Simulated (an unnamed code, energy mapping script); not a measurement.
# EuO: exchange couplings from total energies

Aim: the exchange couplings of EuO from the energies of a few collinear orders, and the ordering temperature that they give.

Program: the unnamed code. Level of theory: PBEsol with U = 6 eV on Eu f, ortho-atomic projectors; plane waves, U on orthogonalised atomic orbitals unless named otherwise, collinear spin, no spin–orbit coupling. Results are calculated unless marked as measured.

The experiments to compare with:

For EuO (bulk crystal), “Measurements of thermodynamic and transport properties of EuC2: a low-temperature analogue of EuO” (2011, arxiv:1103.0980) quotes earlier work: ordering temperature (Curie temperature, quoted) 69 K [literature value quoted in passing, without reference or sample details].

## 1. The structure

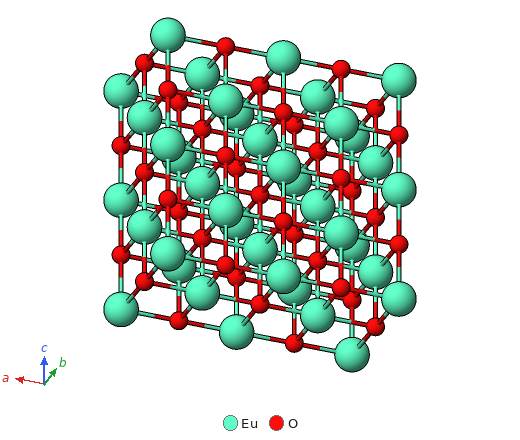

Start, viewed from a free direction; europium green, oxygen red. 2×1×2 cells are drawn. This picture shows the conventional cell, with its axes. Some periodic images of atoms are drawn too.

As a file:

```cif
data_structure
_symmetry_space_group_name_H-M 'P 1'
_symmetry_Int_Tables_number 1
_cell_length_a 3.6373
_cell_length_b 3.6373
_cell_length_c 3.6373
_cell_angle_alpha 60.000
_cell_angle_beta 60.000
_cell_angle_gamma 60.000
_cell_volume 34.03
loop_
_atom_site_label
_atom_site_type_symbol
_atom_site_fract_x
_atom_site_fract_y
_atom_site_fract_z
_atom_site_occupancy
Eu1 Eu 0.00000 0.00000 0.00000 1
O2 O 0.50000 0.50000 0.50000 1
```

A Hubbard U penalises fractional filling of the shell. It raises the cost of virtual hops to the neighbours, so couplings that rest on such hops usually weaken.

## 2. Parallel start in cell A (4 atoms)

The parallel order is the zero of energy for this cell and mesh.

input.yaml reads:

```yaml
crystal:
  lattice:
    - [0.0, -2.57195, -2.57195]
    - [-2.57195, 0.0, -2.57195]
    - [2.57195, 2.57195, -5.1439]
  atoms:
    - { symbol: Eu, position: [0.5, 0.5, 0.5], spin: 7.0 }
    - { symbol: Eu, position: [0.0, 0.0, 0.0], spin: 7.0 }
    - { symbol: O, position: [0.75, 0.75, 0.75] }
    - { symbol: O, position: [0.25, 0.25, 0.25] }
magnetization:
  spin_polarized: true
kpoints:
  mp_grid: { grid: [9, 9, 9] }
hamiltonian:
  xc: pbesol
  hubbard:
    sites:
      - { species: Eu, l: f, u_eff: 6.0 }
      - { site: 0, l: f, u_eff: 6.0, starting_ns: [{ spin: up, occupation_matrix: eu1_major }, { spin: down, occupation_matrix: eu1_minor }] }
      - { site: 1, l: f, u_eff: 6.0, starting_ns: [{ spin: up, occupation_matrix: eu1_major }, { spin: down, occupation_matrix: eu1_minor }] }
    projectors: ortho-atomic
    occupation_matrices:
      eu1_major:
        matrix:
          - [0.987, 0.0, 0.0, 0.0, 0.0, 0.0, 0.0]
          - [0.0, 0.991, 0.0, 0.0, 0.0, 0.003, 0.0]
          - [0.0, 0.0, 0.991, 0.0, 0.0, 0.0, -0.003]
          - [0.0, 0.0, 0.0, 0.993, 0.0, 0.0, 0.0]
          - [0.0, 0.0, 0.0, 0.0, 0.986, 0.0, 0.0]
          - [0.0, 0.003, 0.0, 0.0, 0.0, 0.989, 0.0]
          - [0.0, 0.0, -0.003, 0.0, 0.0, 0.0, 0.989]
      eu1_minor:
        matrix:
          - [0.005, 0.0, 0.0, 0.0, 0.0, 0.0, 0.0]
          - [0.0, 0.003, 0.0, 0.0, 0.0, -0.001, 0.0]
          - [0.0, 0.0, 0.003, 0.0, 0.0, 0.0, 0.001]
          - [0.0, 0.0, 0.0, 0.002, 0.0, 0.0, 0.0]
          - [0.0, 0.0, 0.0, 0.0, 0.001, 0.0, 0.0]
          - [0.0, -0.001, 0.0, 0.0, 0.0, 0.004, 0.0]
          - [0.0, 0.0, 0.001, 0.0, 0.0, 0.0, 0.004]
scf:
  occupations: { method: fermi_dirac, width: 0.05 }
output:
  eigenvalues: true
```

Command:

```bash
$ dft run input.yaml --threads 8 --pin off --max-ram 61440MiB --backend cuda --events-out ev --progress --plain --runs-dir out --max-vram 78GiB
```

Numbers of over 12 decimals in the logs are rounded to 6 here.

The program printed:

```text
Warning: crystal.symmetry: narrowed to the stabiliser of the occupation matrices — unitary ops 24 → 8; lowered by the specified shells (site 0, l: f), (site 1, l: f); largest admitted image defect 1.3e-15, smallest excluded 4.5e-4 — at a rounding scale rather than a splitting's, so precision (not physics) most likely lowered the group: (i) a fixed point transcribed at too few decimals — re-emit the block at full precision (to 7 decimals or more, rounded to nearest) from a symmetrised source (a converged report's `n_mat` / `n_mat_spinor`) (of a frozen-density pass: in the run whose state it reads); [rest of the remark cut]
Engine: dft, aarch64-unknown-linux-gnu
Pseudopotentials: kind: paw
Pseudopotential: Eu, paw, valence charge 17, recommended cutoff 420 eV (normal), Eu.paw
Pseudopotential: O, paw, valence charge 6, recommended cutoff 420 eV (normal), O.paw
Functional definition: PBEsol
  exchange = pbesol_x
  correlation = pbesol_c
[...]
Crystal: 4 atoms, lattice volume = 68.053 Å³
Basis set: ecut = 420 eV, 1297 PW (Γ)
Bands: 36, of which v1, the nominal top of the filled ones, is band 23 counted from 1 (22 counted from 0)
Symmetry: 8 space group operations
k-points: 205 of 729
Non-local potential: Eu, projectors of the file, l = 0: 3, l = 1: 2, l = 2: 2, l = 3: 3
Non-local potential: O, projectors of the file, l = 0: 2, l = 1: 2, l = 2: 1
PAW form: soft (Blöchl's): semilocal exchange-correlation on the pseudo side does not see the compensation charge
PAW frozen core: Eu, regenerated for the run's functional, and the local potential with it (the file was generated under x = pbe(κ = 0.804, μ = 0.219515), c = pbe(β = 0.066725))
PAW frozen core: O, regenerated for the run's functional, and the local potential with it (the file was generated under x = pbe(κ = 0.804, μ = 0.219515), c = pbe(β = 0.066725))
PAW one-centre angular grid: Eu, 590 points (default); XC on 64 Gauss nodes
PAW one-centre angular grid: O, 110 points (default); XC on 64 Gauss nodes
Initial density: superposition of atomic densities (chi_scale 0.1, normalization cell)
Starting moments: Σ|m| = 14 μB on 2 of 4 sites
Initial wavefunctions: pseudopotential atomic-orbital guess
[...]
Functional: x = pbesol(κ = 0.804, μ = 0.123457), c = pbesol(β = 0.046)
SCF iter   1: F=—  HF=-18453.974817 eV  |F-HF|=—  |Δ(HF+E_count)|=         —  Δρ=3.51e-1 (↑3.51e-1 ↓2.73e-1)  dr2=1.28e1  dr2_m=5.88e1  M=14.000 μB ∫|m|=14.433 μB  β_m=1.00  ethr=3.10e-3  ⟨swp⟩=5.1  Hψ=52469  notcnv=0
preconditioner: auto → Resta (q_TF=auto, 2.556 Å⁻¹)  ε∞=5.0  [insulator: Δε(μ)=1.899 eV  Ē_g=14.631 eV  σ=0.050 eV  W_gap=1.00  n_scr=22 (ndim 8)  ℏωp=29.2 eV  f_vac=0.000  D(μ)=0.00/eV (n_scr^D=0)  ε∞_Penn≈5.0]
spin=Collinear: Resta preconditioning applied to the charge; magnetization (m = ρ↑ − ρ↓) channel mixes plain (no charge-response kernel on spin).
SCF iter   2: F=—  HF=-18438.701311 eV  |F-HF|=—  |Δ(HF+E_count)|=    1.53e1  Δρ=6.22e-2 (↑6.22e-2 ↓3.17e-2)  dr2=2.47e0  dr2_m=1.00e0  M=14.000 μB ∫|m|=14.383 μB  β_m=1.00  ethr=3.10e-3  ⟨swp⟩=3.3  Hψ=41304  notcnv=0  defer=710
[...]
SCF iter   9: F=—  HF=-18455.763509 eV  |F-HF|=—  |Δ(HF+E_count)|=   1.43e-1  Δρ=4.50e-3 (↑4.50e-3 ↓3.58e-3)  dr2=6.35e-4  dr2_m=1.01e-2  M=14.000 μB ∫|m|=14.395 μB  β_m=0.30  ethr=9.06e-8  ⟨swp⟩=3.6  Hψ=41114  notcnv=0  defer=625
Mixer restart at iter 9: flushing history
spin-set hold released at iteration 9 (site moments contracting): the magnetisation degrees of freedom join the quasi-Newton model from the next iteration; the mixer history was flushed
SCF iter  10: F=—  HF=-18455.834090 eV  |F-HF|=—  |Δ(HF+E_count)|=   7.06e-2  Δρ=2.95e-3 (↑2.85e-3 ↓2.95e-3)  dr2=1.06e-5  dr2_m=5.24e-3  M=14.000 μB ∫|m|=14.397 μB  β_m=0.65  ethr=9.06e-8  ⟨swp⟩=3.2  Hψ=37197  notcnv=0  defer=620
SCF iter  11: F=—  HF=-18455.908950 eV  |F-HF|=—  |Δ(HF+E_count)|=   7.49e-2  Δρ=3.11e-3 (↑3.11e-3 ↓4.29e-4)  dr2=4.18e-3  dr2_m=1.85e-3  M=14.000 μB ∫|m|=14.402 μB  β_m=0.50  ethr=2.30e-8  ⟨swp⟩=4.8  Hψ=55371  notcnv=0  defer=644
SCF iter  12: F=—  HF=-18455.907006 eV  |F-HF|=—  |Δ(HF+E_count)|=   1.94e-3  Δρ=6.78e-4 (↑6.78e-4 ↓4.89e-4)  dr2=1.92e-5  dr2_m=2.11e-4  M=14.000 μB ∫|m|=14.404 μB  β_m=0.75  ethr=2.30e-8  ⟨swp⟩=3.5  Hψ=41157  notcnv=0  defer=749
SCF iter  13: F=—  HF=-18455.907114 eV  |F-HF|=—  |Δ(HF+E_count)|=   1.08e-4  Δρ=2.08e-4 (↑2.08e-4 ↓1.56e-4)  dr2=3.02e-5  dr2_m=1.30e-5  M=14.000 μB ∫|m|=14.406 μB  β_m=0.83  ethr=2.30e-8  ⟨swp⟩=2.1  Hψ=26646  notcnv=0  defer=746
SCF iter  14: F=—  HF=-18455.907116 eV  |F-HF|=—  |Δ(HF+E_count)|=   2.47e-6  Δρ=1.35e-4 (↑1.35e-4 ↓8.25e-5)  dr2=2.51e-5  dr2_m=7.00e-7  M=14.000 μB ∫|m|=14.407 μB  β_m=0.63  ethr=2.30e-8  ⟨swp⟩=2.4  Hψ=24069  notcnv=0  defer=745
SCF iter  15: F=—  HF=-18455.907111 eV  |F-HF|=—  |Δ(HF+E_count)|=   5.59e-6  Δρ=1.67e-5 (↑1.67e-5 ↓1.62e-5)  dr2=2.57e-8  dr2_m=1.61e-7  M=14.000 μB ∫|m|=14.407 μB  β_m=0.81  ethr=2.17e-10  ⟨swp⟩=10.9  Hψ=76914  notcnv=0
SCF iter  16: F=-18455.907111 eV  HF=-18455.907111 eV  |F-HF|=7.06e-10  |Δ(HF+E_count)|=   1.18e-7  Δρ=1.69e-6 (↑1.58e-6 ↓1.69e-6)  dr2=1.81e-9  dr2_m=1.14e-9  M=14.000 μB ∫|m|=14.408 μB  ethr=5.59e-11  ⟨swp⟩=5.1  Hψ=50430  notcnv=0
SCF 1 converged in 16 iterations: F = -18455.907111 eV  dr2 = 1.81e-9
  greatest PAW one-centre occupation: 1.000 electrons in one spin orbital (limit 2), on the Eu atom at site 1 (counted from 0), in its partial waves of l = 0
SCF converged after 16 iterations
Magnetization: 14.0000 μB (30.0000 up, 16.0000 down)
Absolute magnetization: 14.4076 μB (∫|ρ↑−ρ↓|, with the PAW one-centre terms)
Spin contamination: 0.0282 ħ² per cell (⟨S²⟩ above its minimum at these occupations)
Per-site moments (μB) at R_I (Å): [(6.755298, 1.060929), (6.755298, 1.060929), (-0.088482, 1.060929), (-0.088482, 1.060929)]
Free energy (F): -18455.907111 eV
Harris-Foulkes:  -18455.907111 eV  (|F-HF|=7.06e-10)
Internal energy: -18455.906350 eV  (E = F + TS)
E sigma→0 (E₀):  -18455.906730 eV
Entropy (-TS):   -0.000761 eV (-0.190 meV/atom)
Fermi energy:    12.730025 eV
--- Per-component energies (eV) ---
  E_band       = 102.961549
  E_kinetic    = 1052.445017
  E_local      = -3937.394387  (includes V_loc(G=0)·N_el)
  E_nonlocal   = 1060.817122
  E_hartree    = 1544.085835
  E_xc         = -498.915595
  E_vxc        = -593.612512  (∫ρ·V_xc dr)
  E_hubbard    = 0.548991  (on-site DFT+U / exact-exchange correction)
  E_vhub       = -40.573930  (the Hubbard potential's part of the band-sum identity)
  E_paw        = -12885.152535  (= ΣΔE_a)
  E_vpaw       = -526.894195  (= ΣTr[D̂ρ^β])
  E_aug_tail   = 0.004800  (compensation charges beyond the density's cutoff)
  E_ewald      = -4793.589835
  E_core_change = 1.244238  (= ΣΔE_core)
  E_smearing   = -0.000761  (= −TS)
  E_closure    = 0.000000  (closes the sum)
  Σ components = -18455.907111   (vs F -18455.907111, Δ=0.00e0)
--- Specified on-site occupations, and those of the state reported ---
  electrons in the specified blocks: 13.8960 specified, 13.8907 found
  site 1 (l=f) ↓: largest change of an orbital's occupation 0.0009; electrons 0.0220 specified, 0.0189 found; spectral distance 0.0015
  site 0 (l=f) ↓: largest change of an orbital's occupation 0.0009; electrons 0.0220 specified, 0.0189 found; spectral distance 0.0015
  site 1 (l=f) ↑: largest change of an orbital's occupation 0.0009; electrons 6.9260 specified, 6.9265 found; spectral distance 0.0016
  site 0 (l=f) ↑: largest change of an orbital's occupation 0.0009; electrons 6.9260 specified, 6.9265 found; spectral distance 0.0016
--- Band table (eV; the first three rows and the last of 410) ---
  k-point 0 ↑: bands = [... 19 lower, 11.6009, 11.8528, 11.8528, 11.8768, 11.8832, 11.8837, 11.8837, 11.8930, ... 9 higher]
  k-point 1 ↑: bands = [... 19 lower, 11.6081, 11.8649, 11.8649, 11.8719, 11.8719, 11.8814, 11.8835, 11.8927, ... 9 higher]
  k-point 2 ↑: bands = [... 19 lower, 11.6290, 11.8404, 11.8404, 11.8844, 11.8918, 11.8991, 11.9025, 11.9025, ... 9 higher]
  k-point 204 ↓: bands = [... 19 lower, 17.9805, 19.5098, 19.7712, 20.3056, 20.7807, 21.6864, 21.7350, 21.8620, ... 9 higher]
Occupation matrices written to <dir>
```

It took 3.2 s on 1 × NVIDIA GB200 with 8 threads of Arm Neoverse V2, shared host; peak memory 1.3 GiB; 13 s of CPU time.

The column dr2 measures how far the density is from self-consistency, as an energy; F and HF (Harris–Foulkes) agree once it is small.

Spin moment in the sphere by atom:

```
atom  spin moment in the sphere (μB)
 Eu1                            6.76
 Eu2                            6.76
  O3                           -0.09
  O4                           -0.09
```

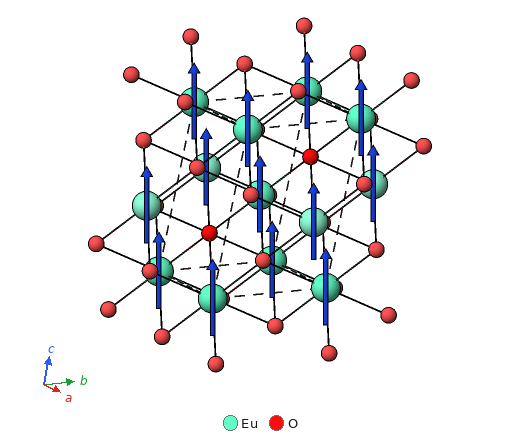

Spin moment in the sphere as arrows, the longest 6.76 μB. Up and down stand for the sign. Arrows give size and sign along the axis of quantisation, drawn up and down the page. Some periodic images of atoms are drawn too.

The run ends ferromagnetic.

## 3. Run 2 (compensated +−; cell A, 4 atoms)

This order reverses 6 of the 12 neighbours at 3.64 Å, 6 of the 6 neighbours at 5.14 Å and 12 of the 24 neighbours at 6.30 Å, counted for an average magnetic atom.

input.yaml: that of step 2 with these lines changed.

```diff
@@ -7,3 +7,3 @@
     - { symbol: Eu, position: [0.5, 0.5, 0.5], spin: 7.0 }
-    - { symbol: Eu, position: [0.0, 0.0, 0.0], spin: 7.0 }
+    - { symbol: Eu, position: [0.0, 0.0, 0.0], spin: -7.0 }
     - { symbol: O, position: [0.75, 0.75, 0.75] }
@@ -20,3 +20,3 @@
       - { site: 0, l: f, u_eff: 6.0, starting_ns: [{ spin: up, occupation_matrix: eu1_major }, { spin: down, occupation_matrix: eu1_minor }] }
-      - { site: 1, l: f, u_eff: 6.0, starting_ns: [{ spin: up, occupation_matrix: eu1_major }, { spin: down, occupation_matrix: eu1_minor }] }
+      - { site: 1, l: f, u_eff: 6.0, starting_ns: [{ spin: up, occupation_matrix: eu1_minor }, { spin: down, occupation_matrix: eu1_major }] }
     projectors: ortho-atomic
```

The program printed:

```text
[...]
Crystal: 4 atoms, lattice volume = 68.053 Å³
Basis set: ecut = 420 eV, 1297 PW (Γ)
Bands: 36, of which v1, the nominal top of the filled ones, is band 23 counted from 1 (22 counted from 0)
Symmetry: 4 space group operations
k-points: 205 of 729
[...]
Starting moments: Σ|m| = 14 μB on 2 of 4 sites
[...]
the translation (0.5, 0.5, 0.5) carries every atom to within crystal.symmetry.tolerance of an atom of its element with the starting moment reversed, but both spin channels are solved: the dense algebra is the device's
SCF iter   1: F=—  HF=-18454.271546 eV  |F-HF|=—  |Δ(HF+E_count)|=         —  Δρ=3.15e-1 (↑3.15e-1 ↓3.15e-1)  dr2=1.28e1  dr2_m=5.91e1  M=0.000 μB ∫|m|=14.207 μB  β_m=1.00  ethr=3.10e-3  ⟨swp⟩=4.9  Hψ=53653  notcnv=0  defer=16
[...]
SCF iter   2: F=—  HF=-18438.668098 eV  |F-HF|=—  |Δ(HF+E_count)|=    1.56e1  Δρ=4.95e-2 (↑4.95e-2 ↓4.92e-2)  dr2=2.52e0  dr2_m=9.93e-1  M=-0.000 μB ∫|m|=14.144 μB  β_m=1.00  ethr=3.10e-3  ⟨swp⟩=3.0  Hψ=41095  notcnv=0  defer=3020
[...]
SCF iter   9: F=—  HF=-18455.718130 eV  |F-HF|=—  |Δ(HF+E_count)|=   1.43e-1  Δρ=3.79e-3 (↑3.76e-3 ↓3.79e-3)  dr2=9.60e-5  dr2_m=8.86e-3  M=0.000 μB ∫|m|=14.055 μB  β_m=0.30  ethr=1.17e-7  ⟨swp⟩=3.2  Hψ=33344  notcnv=0  defer=2530
[...]
SCF iter  15: F=-18455.861480 eV  HF=-18455.861480 eV  |F-HF|=9.23e-9  |Δ(HF+E_count)|=   3.05e-6  Δρ=2.96e-6 (↑2.88e-6 ↓2.96e-6)  dr2=3.06e-9  dr2_m=3.28e-9  M=0.000 μB ∫|m|=14.056 μB  ethr=2.17e-10  ⟨swp⟩=14.5  Hψ=93859  notcnv=0
SCF 1 converged in 15 iterations: F = -18455.861480 eV  dr2 = 3.06e-9
[...]
SCF converged after 15 iterations
Magnetization: 0.0000 μB (23.0000 up, 23.0000 down)
Absolute magnetization: 14.0563 μB (∫|ρ↑−ρ↓|, with the PAW one-centre terms)
[...]
Per-site moments (μB) at R_I (Å): [(6.746229, 1.060929), (-6.746228, 1.060929), (-4.420352933426745e-7, 1.060929), (-4.420352933745096e-7, 1.060929)]
Free energy (F): -18455.861480 eV
[...]
Internal energy: -18455.861468 eV  (E = F + TS)
E sigma→0 (E₀):  -18455.861474 eV
Entropy (-TS):   -0.000012 eV (-0.003 meV/atom)
Fermi energy:    12.796747 eV
[...]
--- Specified on-site occupations, and those of the state reported ---
  electrons in the specified blocks: 13.8960 specified, 13.9109 found
[...]
--- Band table (eV; the first three rows and the last of 410) ---
  k-point 0 ↑: bands = [... 19 lower, 11.9563, 12.2746, 12.3326, 12.3326, 13.9879, 15.9908, 16.1106, 16.1106, ... 9 higher]
  k-point 1 ↑: bands = [... 19 lower, 11.9563, 12.2468, 12.3154, 12.3154, 14.1580, 15.9499, 16.1722, 16.1722, ... 9 higher]
  k-point 2 ↑: bands = [... 19 lower, 11.9563, 12.1942, 12.2735, 12.2735, 14.6097, 15.8534, 16.3484, 16.3484, ... 9 higher]
  k-point 204 ↓: bands = [... 19 lower, 11.8397, 11.8577, 11.9864, 12.0618, 14.8366, 15.8444, 17.2850, 17.6358, ... 9 higher]
Occupation matrices written to <dir>
```

Run time: 2.7 s. Hardware: 1 × NVIDIA GB200 with 8 threads; peak memory 1.3 GiB.

Spin moment in the sphere by atom:

```
atom  spin moment in the sphere (μB)
 Eu1                            6.75
 Eu2                           -6.75
  O3                            0.00
  O4                            0.00
```

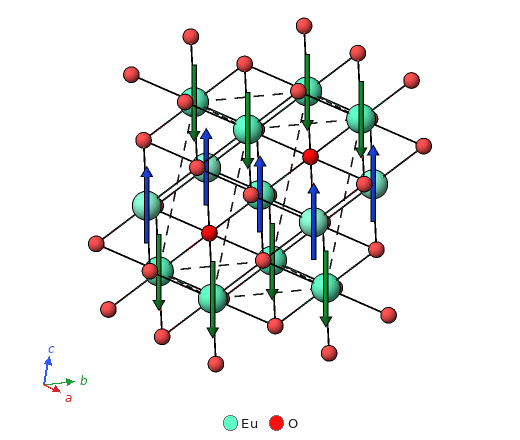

Spin moment in the sphere as arrows, the longest 6.75 μB. Up and down stand for the sign. Arrows give size and sign along the axis of quantisation, drawn up and down the page. The two directions have two colours. Some periodic images of atoms are drawn too.

The run ends antiferromagnetic, 22.63 meV a magnetic atom above the parallel order of its cell.

## 4. Parallel start in cell B (4 atoms)

The parallel order again, as the reference for this cell.

This run holds the same structure in another cell (c 6.300 → 5.144 Å, α 73.2 → 90.0°, β 73.2 → 90.0°, γ 60.0 → 90.0°).

input.yaml: that of step 3 with these lines changed.

```diff
@@ -3,9 +3,9 @@
     - [0.0, -2.57195, -2.57195]
-    - [-2.57195, 0.0, -2.57195]
-    - [2.57195, 2.57195, -5.1439]
+    - [0.0, 2.57195, -2.57195]
+    - [5.1439, 0.0, 0.0]
   atoms:
     - { symbol: Eu, position: [0.5, 0.5, 0.5], spin: 7.0 }
-    - { symbol: Eu, position: [0.0, 0.0, 0.0], spin: -7.0 }
-    - { symbol: O, position: [0.75, 0.75, 0.75] }
-    - { symbol: O, position: [0.25, 0.25, 0.25] }
+    - { symbol: Eu, position: [0.0, 0.0, 0.0], spin: 7.0 }
+    - { symbol: O, position: [0.5, 0.5, 0.0] }
+    - { symbol: O, position: [0.0, 0.0, 0.5] }
 magnetization:
@@ -13,3 +13,3 @@
 kpoints:
-  mp_grid: { grid: [9, 9, 9] }
+  mp_grid: { grid: [8, 8, 6] }
 hamiltonian:
@@ -20,3 +20,3 @@
       - { site: 0, l: f, u_eff: 6.0, starting_ns: [{ spin: up, occupation_matrix: eu1_major }, { spin: down, occupation_matrix: eu1_minor }] }
-      - { site: 1, l: f, u_eff: 6.0, starting_ns: [{ spin: up, occupation_matrix: eu1_minor }, { spin: down, occupation_matrix: eu1_major }] }
+      - { site: 1, l: f, u_eff: 6.0, starting_ns: [{ spin: up, occupation_matrix: eu1_major }, { spin: down, occupation_matrix: eu1_minor }] }
     projectors: ortho-atomic
```

The program printed:

```text
[...]
Crystal: 4 atoms, lattice volume = 68.053 Å³
Basis set: ecut = 420 eV, 1297 PW (Γ)
Bands: 36, of which v1, the nominal top of the filled ones, is band 23 counted from 1 (22 counted from 0)
Symmetry: 16 space group operations
k-points: 84 of 384
[...]
Starting moments: Σ|m| = 14 μB on 2 of 4 sites
[...]
k-point 1 ↑: bands = [... 19 lower, 11.7433, 11.7433, 11.7626, 11.8569, 11.8569, 11.8621, 12.3893, 12.3893, ... 9 higher]
  k-point 2 ↑: bands = [... 19 lower, 11.7364, 11.7364, 11.7873, 11.8010, 11.8010, 11.8119, 12.1125, 12.3885, ... 9 higher]
  k-point 83 ↓: bands = [... 19 lower, 16.4197, 19.3214, 19.3214, 21.8414, 21.8414, 22.0292, 22.0292, 22.0292, ... 9 higher]
Occupation matrices written to <dir>
[key lines of the parts left out:]
SCF converged after 16 iterations
Magnetization: 14.0000 μB (30.0000 up, 16.0000 down)
Free energy (F): -18455.906825 eV
Fermi energy:    12.699857 eV
```

It took 2.4 s on 1 × NVIDIA GB200 with 8 threads; peak memory 1.1 GiB.

The run ends ferromagnetic. For each magnetic atom its energy differs from the parallel run of the first cell by 0.24 meV, an error that one common reference would have brought in.

(Continued in part 2 of 3.)

[Logs and program files are shortened in this print: banners, set-up blocks, solver, clock and traceback lines can be left out without a mark of their own.]

[Logs are printed without paths, hosts, clocks, repeated set-up lines and the standing remarks that a program may print on its own settings, such as how far it seeks lower states.]

[Hosts, paths, dates, database ids (printed as entryN), source tags and the programs' standing remarks are cut or masked in the printed files.]

[Where a cell is said to come from a database of computed structures, the database is the Materials Project.]
